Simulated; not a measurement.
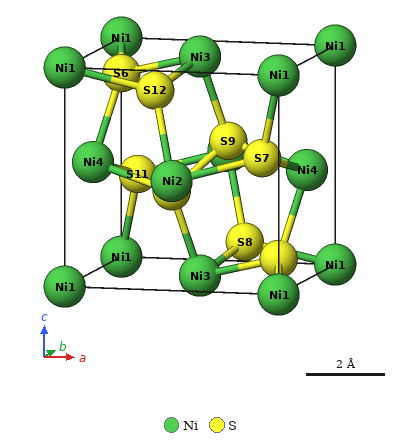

Fig. 1: The structure as given in the input (ball-and-stick view of the cell of the calculation, seen slightly off an axis; atoms are numbered from 1 in the order of the input).

Run report: NiS2, geometry relaxation (part 1 of 2)

System: NiS2 (12 atoms in the cell).
Method: DFT PBE, scalar-relativistic, plane waves, PAW, spin-polarised.

The structure derives from an entry of the Crystallography Open Database. Figures and captions count atoms from 1; the log counts them from 0 in places.

Input file
```yaml
crystal:
  lattice:
    - [5.6873, 0.0, 0.0]
    - [0.0, 5.6873, 0.0]
    - [0.0, 0.0, 5.6873]
  atoms:
    - { symbol: Ni, position: [0.0, 0.0, 0.0], spin: 4.0 }
    - { symbol: Ni, position: [0.5, 0.0, 0.5], spin: 4.0 }
    - { symbol: Ni, position: [0.5, 0.5, 0.0], spin: 4.0 }
    - { symbol: Ni, position: [0.0, 0.5, 0.5], spin: 4.0 }
    - { symbol: S, position: [0.3955, 0.3955, 0.3955] }
    - { symbol: S, position: [0.1045, 0.6045, 0.8955] }
    - { symbol: S, position: [0.8955, 0.1045, 0.6045] }
    - { symbol: S, position: [0.6045, 0.8955, 0.1045] }
    - { symbol: S, position: [0.6045, 0.6045, 0.6045] }
    - { symbol: S, position: [0.8955, 0.3955, 0.1045] }
    - { symbol: S, position: [0.1045, 0.8955, 0.3955] }
    - { symbol: S, position: [0.3955, 0.1045, 0.8955] }
basis:
  ecutwfc: 420
  ecutrho_ratio: 4
kpoints:
  mp_grid: { grid: [4, 4, 4] }
hamiltonian:
  xc: pbe
scf:
  occupations: { method: gaussian, width: 0.05 }
output:
  forces: true
  stress: true
  eigenvalues: true
  populations: true
magnetization:
  spin_polarized: true
relax:
  f_tol: 0.03
  max_steps: 60
  cell: { stress_tol: 0.3 }
```

Launched with:
```bash
dft run input.yaml --threads 8 --pin off --max-ram 22528MiB --backend cpu --events-out ev --progress --plain --runs-dir out
```

What the program printed
```
Warning: where an SCF of this run starts from atoms to list the orders of its open shells, Ni (sites 0, 1, 2, 3, from 0) starts with 2.00 μB on its 3d shell, in the place of the 4.00 μB that the deck gives it: its open shells can hold no more by Hund's first rule. To start from spheres of the given moment, type scf.initial_density.shell_occupations: []
Engine: dft, aarch64-unknown-linux-gnu
Pseudopotentials: kind: paw
Pseudopotential: Ni, paw, valence charge 18, recommended cutoff 420 eV (normal), Ni.paw
Pseudopotential: S, paw, valence charge 6, recommended cutoff 420 eV (normal), S.paw
Functional definition: PBE
  parameter kappa = 0.804
  parameter beta = 0.06672455060314922
  exchange = pbe_x(kappa = kappa, mu = beta*pi^2/3)
  correlation = pbe_c(beta = beta)
Crystal: 12 atoms, lattice volume = 183.958 Å³
Basis set: ecut = 420 eV, 3695 PW (Γ), exchange–correlation on 80×80×80 points (8 copies of the dense FFT grid, shifted against one another)
Bands: 82, of which v1, the nominal top of the filled ones, is band 60 counted from 1 (59 counted from 0)
Symmetry: 24 space group operations
Space group: Pa-3 (ITA 205), of the structure as read, at distance tolerance 5.7e-5 Å
Magnetic group: BNS 205.33 (UNI 1535), of the structure as read, at distance tolerance 5.7e-5 Å
k-points: 11 of 64
Non-local potential: Ni, projectors of the file, l = 0: 3, l = 1: 2, l = 2: 3, l = 3: 1
Non-local potential: S, projectors of the file, l = 0: 2, l = 1: 2, l = 2: 2
PAW form: soft (Blöchl's): semilocal exchange-correlation on the pseudo side does not see the compensation charge
PAW one-centre angular grid: Ni, 590 points (default); XC on 64 Gauss nodes
PAW one-centre angular grid: S, 110 points (default); XC on 64 Gauss nodes
Initial density: superposition of atomic densities (chi_scale 0.1, normalization cell, long waves kept (reshape's long-wave potential 0.00 eV rms))
Starting moments: Σ|m| = 16 μB on 4 of 12 sites
Initial wavefunctions: pseudopotential atomic-orbital guess
Functional: x = pbe(κ = 0.804, μ = 0.2195149727645171), c = pbe(β = 0.06672455060314922)
SCF iter   1: F=—  HF=-30571.592352 eV  |F-HF|=—  |Δ(HF+E_count)|=         —  Δρ=5.70e-2 (↑2.35e-2 ↓5.70e-2)  dr2=4.36e0  dr2_m=1.74e0  M=7.089 μB ∫|m|=7.123 μB  β_m=0.30  ethr=3.10e-3  ⟨swp⟩=6.3  Hψ=7118  notcnv=0  defer=11
Mixer restart at iter 1: flushing history
preconditioner: auto → Kerker (q_TF=auto, 2.541 Å⁻¹)  [metal: Δε(μ)=0.052 eV  Ē_g=9.994 eV  σ=0.050 eV  W_gap=0.44  n_scr=56 (ndim 8)  ℏωp=25.7 eV  f_vac=0.000  D(μ)=12.61/eV (n_scr^D=146)]
spin=Collinear: Kerker preconditioning applied to the charge; magnetization (m = ρ↑ − ρ↓) channel mixes plain (no charge-response kernel on spin).
SCF iter   2: F=—  HF=-30574.269038 eV  |F-HF|=—  |Δ(HF+E_count)|=    2.68e0  Δρ=4.43e-2 (↑2.15e-2 ↓4.43e-2)  dr2=2.80e0  dr2_m=1.26e0  M=6.892 μB ∫|m|=6.938 μB  β_m=0.63  ethr=3.10e-3  ⟨swp⟩=2.0  Hψ=2244  notcnv=0  defer=304
SCF iter   3: F=—  HF=-30578.077128 eV  |F-HF|=—  |Δ(HF+E_count)|=    3.81e0  Δρ=4.62e-2 (↑9.18e-3 ↓4.62e-2)  dr2=2.98e0  dr2_m=1.19e0  M=4.750 μB ∫|m|=4.947 μB  β_m=0.82  ethr=2.33e-3  ⟨swp⟩=2.7  Hψ=2834  notcnv=0  defer=307
SCF iter   4: F=—  HF=-30577.886042 eV  |F-HF|=—  |Δ(HF+E_count)|=   1.91e-1  Δρ=2.97e-2 (↑2.97e-2 ↓1.36e-2)  dr2=1.52e0  dr2_m=2.19e-1  M=3.956 μB ∫|m|=4.157 μB  β_m=0.90  ethr=2.33e-3  ⟨swp⟩=3.5  Hψ=3510  notcnv=0  defer=308
SCF iter   5: F=—  HF=-30578.370218 eV  |F-HF|=—  |Δ(HF+E_count)|=   4.84e-1  Δρ=2.01e-2 (↑2.01e-2 ↓8.26e-3)  dr2=8.74e-1  dr2_m=7.17e-2  M=2.843 μB ∫|m|=2.993 μB  β_m=0.95  ethr=1.27e-3  ⟨swp⟩=2.0  Hψ=2249  notcnv=0  defer=308
SCF iter   6: F=—  HF=-30578.214995 eV  |F-HF|=—  |Δ(HF+E_count)|=   1.55e-1  Δρ=4.06e-3 (↑3.26e-3 ↓4.06e-3)  dr2=4.69e-2  dr2_m=4.90e-3  M=1.413 μB ∫|m|=1.453 μB  β_m=0.98  ethr=7.29e-4  ⟨swp⟩=2.2  Hψ=2522  notcnv=0  defer=308
SCF iter   7: F=—  HF=-30578.215881 eV  |F-HF|=—  |Δ(HF+E_count)|=         —  Δρ=4.32e-3 (↑2.68e-3 ↓4.32e-3)  dr2=6.71e-3  dr2_m=2.02e-2  M=1.722 μB ∫|m|=1.756 μB  β_m=0.98  ethr=3.90e-5  ⟨swp⟩=2.1  Hψ=2435  notcnv=0  defer=308
Mixer restart at iter 7: flushing history
SCF iter   8: F=—  HF=-30578.222411 eV  |F-HF|=—  |Δ(HF+E_count)|=   6.53e-3  Δρ=5.00e-3 (↑5.00e-3 ↓9.52e-4)  dr2=2.72e-2  dr2_m=1.05e-2  M=1.894 μB ∫|m|=1.929 μB  β_m=0.99  ethr=5.59e-6  ⟨swp⟩=2.0  Hψ=3294  notcnv=0  defer=308
SCF iter   9: F=—  HF=-30578.240502 eV  |F-HF|=—  |Δ(HF+E_count)|=   1.81e-2  Δρ=7.88e-3 (↑1.98e-3 ↓7.88e-3)  dr2=1.04e-1  dr2_m=1.70e-2  M=2.075 μB ∫|m|=2.114 μB  β_m=0.13  ethr=5.59e-6  ⟨swp⟩=2.1  Hψ=3312  notcnv=0  defer=308  recentre
SCF iter  10: F=—  HF=-30578.217723 eV  |F-HF|=—  |Δ(HF+E_count)|=   2.28e-2  Δρ=2.83e-3 (↑2.83e-3 ↓1.70e-3)  dr2=1.47e-3  dr2_m=8.45e-3  M=2.018 μB ∫|m|=2.057 μB  β_m=0.22  ethr=5.59e-6  ⟨swp⟩=2.0  Hψ=3580  notcnv=0  defer=308
SCF iter  11: F=—  HF=-30578.217552 eV  |F-HF|=—  |Δ(HF+E_count)|=   1.72e-4  Δρ=8.65e-4 (↑8.33e-4 ↓8.65e-4)  dr2=4.77e-4  dr2_m=9.21e-4  M=2.122 μB ∫|m|=2.173 μB  β_m=0.59  ethr=1.22e-6  ⟨swp⟩=2.0  Hψ=2761  notcnv=0  defer=308
SCF iter  12: F=—  HF=-30578.217754 eV  |F-HF|=—  |Δ(HF+E_count)|=   2.03e-4  Δρ=1.98e-3 (↑1.98e-3 ↓1.87e-3)  dr2=2.44e-5  dr2_m=6.24e-3  M=2.222 μB ∫|m|=2.281 μB  β_m=0.54  ethr=3.97e-7  ⟨swp⟩=2.0  Hψ=3006  notcnv=0  defer=308  recentre
SCF iter  13: F=—  HF=-30578.217584 eV  |F-HF|=—  |Δ(HF+E_count)|=   1.70e-4  Δρ=1.89e-4 (↑1.76e-4 ↓1.89e-4)  dr2=3.70e-5  dr2_m=3.55e-5  M=2.151 μB ∫|m|=2.202 μB  β_m=0.75  ethr=2.03e-8  ⟨swp⟩=3.1  Hψ=3661  notcnv=0  defer=308
SCF iter  14: F=—  HF=-30578.217594 eV  |F-HF|=—  |Δ(HF+E_count)|=   1.00e-5  Δρ=9.36e-5 (↑9.36e-5 ↓9.34e-5)  dr2=8.25e-7  dr2_m=1.42e-5  M=2.161 μB ∫|m|=2.213 μB  β_m=0.87  ethr=2.03e-8  ⟨swp⟩=2.0  Hψ=2897  notcnv=0  defer=308
SCF iter  15: F=—  HF=-30578.217594 eV  |F-HF|=—  |Δ(HF+E_count)|=   1.49e-7  Δρ=6.60e-5 (↑5.54e-5 ↓6.60e-5)  dr2=2.12e-7  dr2_m=6.16e-6  M=2.160 μB ∫|m|=2.212 μB  β_m=0.94  ethr=6.88e-10  ⟨swp⟩=2.0  Hψ=2528  notcnv=0  defer=308
SCF iter  16: F=—  HF=-30578.217594 eV  |F-HF|=—  |Δ(HF+E_count)|=   1.28e-7  Δρ=7.81e-6 (↑3.05e-6 ↓7.81e-6)  dr2=3.65e-8  dr2_m=4.69e-8  M=2.158 μB ∫|m|=2.210 μB  β_m=0.89  ethr=1.76e-10  ⟨swp⟩=2.0  Hψ=3092  notcnv=0  defer=308
SCF iter  17: F=—  HF=-30578.217594 eV  |F-HF|=—  |Δ(HF+E_count)|=   7.61e-9  Δρ=2.07e-6 (↑2.07e-6 ↓6.95e-7)  dr2=1.10e-8  dr2_m=9.55e-10  M=2.158 μB ∫|m|=2.210 μB  β_m=0.95  ethr=3.04e-11  ⟨swp⟩=2.3  Hψ=2550  notcnv=0  defer=308
SCF iter  18: F=-30578.217594 eV  HF=-30578.217594 eV  |F-HF|=1.50e-8  |Δ(HF+E_count)|=   2.36e-9  Δρ=2.01e-6 (↑1.22e-6 ↓2.01e-6)  dr2=1.59e-8  dr2_m=2.76e-10  M=2.158 μB ∫|m|=2.210 μB  ethr=9.18e-12  ⟨swp⟩=8.2  Hψ=7179  notcnv=0
SCF 1 converged in 18 iterations: F = -30578.217594 eV  dr2 = 1.59e-8
  greatest PAW one-centre occupation: 1.001 electrons in one spin orbital (limit 2), on the Ni atom at site 0 (counted from 0), in its partial waves of l = 1
relax step   1: F+E_penalty+E_count = -30578.21759429 eV  Δ(F+E_penalty+E_count) = +0.000e0 eV  max|allowed force component| = 1.872e-1 eV/Å  Δτ_max = 0.0000 Å  P = -2.316 GPa  Ω = 183.958 Å³  (18 SCF iters, dr2 threshold 1.00e-7 eV, accepted)
Crystal: 12 atoms, lattice volume = 180.737 Å³
Basis set: ecut = 420 eV, 3575 PW (Γ), exchange–correlation on 80×80×80 points (8 copies of the dense FFT grid, shifted against one another)
Initial density: handed on by an earlier stage of this run
Starting moments: Σ|m| = 16 μB on 4 of 12 sites; this step starts from the density that it was given
Initial wavefunctions: those handed on with the density
iter 1 solved again at ethr=5.99e-6 eV; its pass at ethr=3.10e-3 eV (dr2=7.19e-3 eV) is discarded
SCF iter   1: F=—  HF=-30578.268268 eV  |F-HF|=—  |Δ(HF+E_count)|=         —  Δρ=3.39e-3 (↑3.39e-3 ↓2.05e-3)  dr2=7.00e-3  dr2_m=9.98e-3  M=2.190 μB ∫|m|=2.234 μB  β_m=0.65  ethr=5.99e-6  ⟨swp⟩=2.1  Hψ=7671  notcnv=0
preconditioner: auto → Kerker (q_TF=auto, 2.227 Å⁻¹)  [metal: Δε(μ)=0.012 eV  Ē_g=9.949 eV  σ=0.050 eV  W_gap=0.14  n_scr=32 (ndim 8)  ℏωp=25.9 eV  f_vac=0.000  D(μ)=8.17/eV (n_scr^D=80)]
spin=Collinear: Kerker preconditioning applied to the charge; magnetization (m = ρ↑ − ρ↓) channel mixes plain (no charge-response kernel on spin).
SCF iter   2: F=—  HF=-30578.271966 eV  |F-HF|=—  |Δ(HF+E_count)|=   3.70e-3  Δρ=2.23e-3 (↑8.36e-4 ↓2.23e-3)  dr2=5.35e-3  dr2_m=2.97e-3  M=2.151 μB ∫|m|=2.200 μB  β_m=0.52  ethr=5.83e-6  ⟨swp⟩=2.3  Hψ=3292  notcnv=0
SCF iter   3: F=—  HF=-30578.273049 eV  |F-HF|=—  |Δ(HF+E_count)|=   1.08e-3  Δρ=1.54e-3 (↑1.54e-3 ↓8.36e-4)  dr2=9.71e-4  dr2_m=2.08e-3  M=2.128 μB ∫|m|=2.178 μB  β_m=0.59  ethr=4.46e-6  ⟨swp⟩=2.0  Hψ=3506  notcnv=0
SCF iter   4: F=—  HF=-30578.273591 eV  |F-HF|=—  |Δ(HF+E_count)|=         —  Δρ=9.56e-4 (↑3.65e-4 ↓9.56e-4)  dr2=7.11e-4  dr2_m=6.93e-4  M=2.073 μB ∫|m|=2.126 μB  β_m=0.59  ethr=8.09e-7  ⟨swp⟩=2.0  Hψ=2746  notcnv=0
Mixer restart at iter 4: flushing history
SCF iter   5: F=—  HF=-30578.273697 eV  |F-HF|=—  |Δ(HF+E_count)|=   1.06e-4  Δρ=6.95e-4 (↑6.95e-4 ↓4.34e-4)  dr2=8.06e-5  dr2_m=5.06e-4  M=2.056 μB ∫|m|=2.108 μB  β_m=0.80  ethr=5.93e-7  ⟨swp⟩=2.0  Hψ=2714  notcnv=0
SCF iter   6: F=—  HF=-30578.273751 eV  |F-HF|=—  |Δ(HF+E_count)|=   5.34e-5  Δρ=7.37e-4 (↑1.53e-4 ↓7.37e-4)  dr2=4.90e-4  dr2_m=3.10e-4  M=2.036 μB ∫|m|=2.087 μB  β_m=0.52  ethr=6.71e-8  ⟨swp⟩=2.0  Hψ=3151  notcnv=0
SCF iter   7: F=—  HF=-30578.273687 eV  |F-HF|=—  |Δ(HF+E_count)|=   6.38e-5  Δρ=3.85e-4 (↑3.85e-4 ↓1.72e-4)  dr2=5.01e-5  dr2_m=1.25e-4  M=2.004 μB ∫|m|=2.054 μB  β_m=0.73  ethr=6.71e-8  ⟨swp⟩=2.1  Hψ=3147  notcnv=0
SCF iter   8: F=—  HF=-30578.273687 eV  |F-HF|=—  |Δ(HF+E_count)|=   6.82e-7  Δρ=1.17e-4 (↑1.17e-4 ↓5.48e-5)  dr2=9.10e-6  dr2_m=1.19e-5  M=1.965 μB ∫|m|=2.013 μB  β_m=0.96  ethr=4.18e-8  ⟨swp⟩=2.0  Hψ=2739  notcnv=0
SCF iter   9: F=—  HF=-30578.273689 eV  |F-HF|=—  |Δ(HF+E_count)|=   1.08e-6  Δρ=2.73e-5 (↑1.78e-5 ↓2.73e-5)  dr2=3.84e-7  dr2_m=7.55e-7  M=1.947 μB ∫|m|=1.995 μB  β_m=0.98  ethr=7.58e-9  ⟨swp⟩=2.5  Hψ=3036  notcnv=0
SCF iter  10: F=-30578.273689 eV  HF=-30578.273689 eV  |F-HF|=8.46e-8  |Δ(HF+E_count)|=   2.64e-7  Δρ=5.72e-6 (↑2.36e-6 ↓5.72e-6)  dr2=1.02e-7  dr2_m=6.44e-9  M=1.941 μB ∫|m|=1.989 μB  ethr=3.20e-10  ⟨swp⟩=2.0  Hψ=6141  notcnv=0
SCF 2 converged in 10 iterations: F = -30578.273689 eV  dr2 = 1.02e-7
[... from here on the iterations of each SCF are left out, up to the last one ...]
relax step   2: F+E_penalty+E_count = -30578.27368872 eV  Δ(F+E_penalty+E_count) = -5.609e-2 eV  max|allowed force component| = 1.094e-1 eV/Å  Δτ_max = 0.0108 Å  P = -1.034 GPa  Ω = 180.737 Å³  energy of the carried Pulay correction = +4.569e-4 eV  (10 SCF iters, dr2 threshold 1.20e-6 eV, accepted)
Crystal: 12 atoms, lattice volume = 177.942 Å³
Basis set: ecut = 420 eV, 3431 PW (Γ), exchange–correlation on 80×80×80 points (8 copies of the dense FFT grid, shifted against one another)
preconditioner: auto → Kerker (q_TF=auto, 2.232 Å⁻¹)  [metal: Δε(μ)=0.028 eV  Ē_g=10.011 eV  σ=0.050 eV  W_gap=0.31  n_scr=26 (ndim 8)  ℏωp=26.1 eV  f_vac=0.000  D(μ)=10.68/eV (n_scr^D=92)]
spin=Collinear: Kerker preconditioning applied to the charge; magnetization (m = ρ↑ − ρ↓) channel mixes plain (no charge-response kernel on spin).
SCF 3 converged in 20 iterations: F = -30578.297996 eV  dr2 = 3.34e-8
relax step   3: F+E_penalty+E_count = -30578.29799595 eV  Δ(F+E_penalty+E_count) = -2.431e-2 eV  max|allowed force component| = 4.968e-2 eV/Å  Δτ_max = 0.0129 Å  P = -0.029 GPa  Ω = 177.942 Å³  energy of the carried Pulay correction = +8.600e-4 eV  (20 SCF iters, dr2 threshold 1.20e-6 eV, accepted)
Crystal: 12 atoms, lattice volume = 177.559 Å³
preconditioner: auto → Kerker (q_TF=auto, 2.233 Å⁻¹)  [metal: Δε(μ)=0.065 eV  Ē_g=10.027 eV  σ=0.050 eV  W_gap=0.48  n_scr=26 (ndim 8)  ℏωp=26.1 eV  f_vac=0.000  D(μ)=10.98/eV (n_scr^D=92)]
spin=Collinear: Kerker preconditioning applied to the charge; magnetization (m = ρ↑ − ρ↓) channel mixes plain (no charge-response kernel on spin).
the starting moments were not kept: the SCF closed with an absolute magnetisation of 9.0e-1 μB, where they sum to 16 μB in size (4 sites). That is at most 0.1 of that sum.
SCF 4 converged in 8 iterations: F = -30578.299804 eV  dr2 = 9.95e-8
relax step   4: F+E_penalty+E_count = -30578.29980351 eV  Δ(F+E_penalty+E_count) = -1.808e-3 eV  max|allowed force component| = 2.205e-2 eV/Å  Δτ_max = 0.0083 Å  P = -0.098 GPa  Ω = 177.559 Å³  energy of the carried Pulay correction = +9.157e-4 eV  (8 SCF iters, dr2 threshold 1.54e-7 eV, accepted)
Initial wavefunctions: pseudopotential atomic-orbital guess (no wavefunctions were taken with the density)
iter 1 solved again at ethr=5.71e-7 eV; its pass at ethr=3.10e-3 eV (dr2=6.85e-4 eV) is discarded
SCF iter   1: F=—  HF=-30578.298826 eV  |F-HF|=—  |Δ(HF+E_count)|=         —  Δρ=5.15e-5 (↑3.71e-5 ↓5.15e-5)  dr2=1.17e-5  dr2_m=9.70e-8  M=0.883 μB ∫|m|=0.908 μB  β_m=0.65  ethr=5.71e-7  ⟨swp⟩=3.0  Hψ=12245  notcnv=0
preconditioner: auto → Kerker (q_TF=auto, 2.233 Å⁻¹)  [metal: Δε(μ)=0.065 eV  Ē_g=10.027 eV  σ=0.050 eV  W_gap=0.47  n_scr=26 (ndim 8)  ℏωp=26.1 eV  f_vac=0.000  D(μ)=10.74/eV (n_scr^D=92)]
spin=Collinear: Kerker preconditioning applied to the charge; magnetization (m = ρ↑ − ρ↓) channel mixes plain (no charge-response kernel on spin).
SCF iter   2: F=—  HF=-30578.298821 eV  |F-HF|=—  |Δ(HF+E_count)|=   4.79e-6  Δρ=1.13e-5 (↑9.09e-6 ↓1.13e-5)  dr2=6.05e-7  dr2_m=6.73e-9  M=0.883 μB ∫|m|=0.908 μB  β_m=0.60  ethr=9.71e-9  ⟨swp⟩=2.0  Hψ=2235  notcnv=0
SCF iter   3: F=—  HF=-30578.298822 eV  |F-HF|=—  |Δ(HF+E_count)|=   5.28e-7  Δρ=4.17e-6 (↑4.17e-6 ↓2.79e-6)  dr2=4.07e-8  dr2_m=3.46e-9  M=0.883 μB ∫|m|=0.908 μB  β_m=0.56  ethr=5.04e-10  ⟨swp⟩=2.0  Hψ=3138  notcnv=0
SCF iter   4: F=—  HF=-30578.298823 eV  |F-HF|=—  |Δ(HF+E_count)|=   6.00e-7  Δρ=1.04e-5 (↑6.82e-6 ↓1.04e-5)  dr2=3.87e-7  dr2_m=5.89e-9  M=0.883 μB ∫|m|=0.908 μB  β_m=0.56  ethr=3.40e-11  ⟨swp⟩=2.0  Hψ=3143  notcnv=0
SCF iter   5: F=—  HF=-30578.298823 eV  |F-HF|=—  |Δ(HF+E_count)|=   7.05e-7  Δρ=7.28e-6 (↑3.78e-6 ↓7.28e-6)  dr2=2.09e-7  dr2_m=5.65e-9  M=0.883 μB ∫|m|=0.908 μB  β_m=0.78  ethr=3.40e-11  ⟨swp⟩=2.0  Hψ=3055  notcnv=0
SCF iter   6: F=—  HF=-30578.298824 eV  |F-HF|=—  |Δ(HF+E_count)|=   9.29e-7  Δρ=1.68e-6 (↑9.57e-7 ↓1.68e-6)  dr2=1.43e-8  dr2_m=2.57e-10  M=0.883 μB ∫|m|=0.908 μB  β_m=0.88  ethr=3.40e-11  ⟨swp⟩=3.0  Hψ=3558  notcnv=0
SCF iter   7: F=—  HF=-30578.298824 eV  |F-HF|=—  |Δ(HF+E_count)|=   6.74e-9  Δρ=6.46e-7 (↑4.40e-7 ↓6.46e-7)  dr2=1.65e-9  dr2_m=2.07e-11  M=0.883 μB ∫|m|=0.908 μB  β_m=0.94  ethr=1.19e-11  ⟨swp⟩=2.2  Hψ=2757  notcnv=0
SCF iter   8: F=-30578.298824 eV  HF=-30578.298824 eV  |F-HF|=9.24e-10  |Δ(HF+E_count)|=   5.66e-9  Δρ=4.54e-7 (↑3.52e-7 ↓4.54e-7)  dr2=1.05e-9  dr2_m=4.53e-12  M=0.883 μB ∫|m|=0.908 μB  ethr=1.37e-12  ⟨swp⟩=2.0  Hψ=5898  notcnv=0
the starting moments were not kept: the SCF closed with an absolute magnetisation of 9.0e-1 μB, where they sum to 16 μB in size (4 sites). That is at most 0.1 of that sum.
SCF 5 converged in 8 iterations: F = -30578.298824 eV  dr2 = 1.05e-9
relax step   5: F+E_penalty+E_count = -30578.29882423 eV  Δ(F+E_penalty+E_count) = +9.793e-4 eV  max|allowed force component| = 2.204e-2 eV/Å  Δτ_max = 0.0000 Å  P = -0.092 GPa  Ω = 177.559 Å³  stress off target by 9.20e-2 GPa  SCF on the basis re-selected at this cell (its energy is not comparable with the rows above)  (8 SCF iters)
```

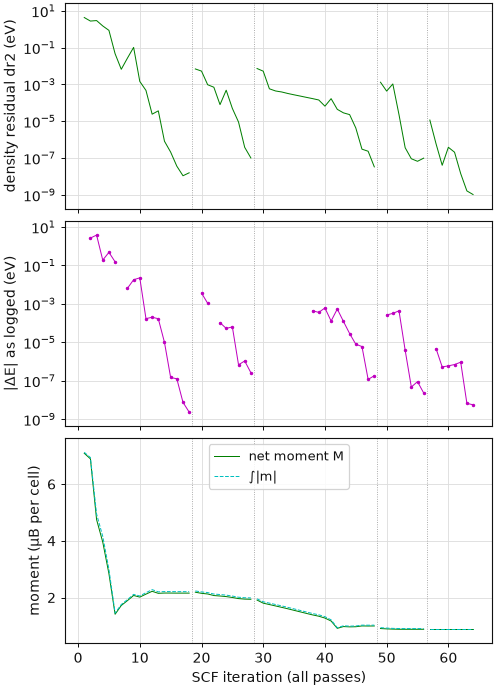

Fig. 2: Convergence of the self-consistent field: density residual dr2, size of the energy change and magnetic moment against the SCF iteration. The dotted lines part the SCF passes of the relaxation: geometry steps, rejected trials and re-solves on a re-selected basis. The 5 passes take 8 to 20 iterations each, 64 in all. The net moment goes from 7.1 to 0.9 μB per cell.

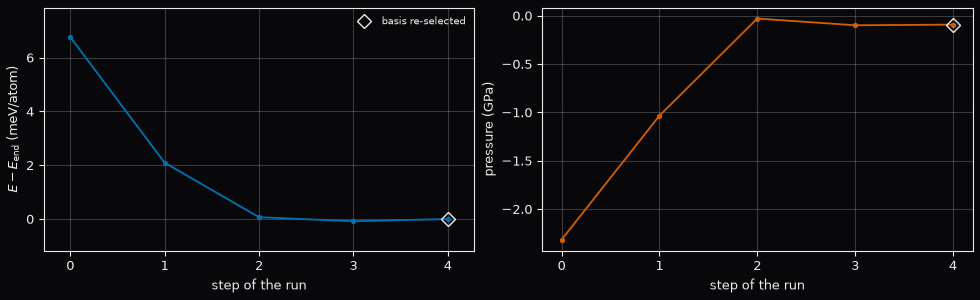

Fig. 3: Progress of the relaxation, step by step (the first geometry is step 0 here and step 1 in the log).

Time and hardware: the PBE cell relaxation behind this (12 atoms in its input) took 31 s on 8 threads of Arm Neoverse V1, with a peak memory of 1.1 GiB. The host was shared, and the program was a development build.
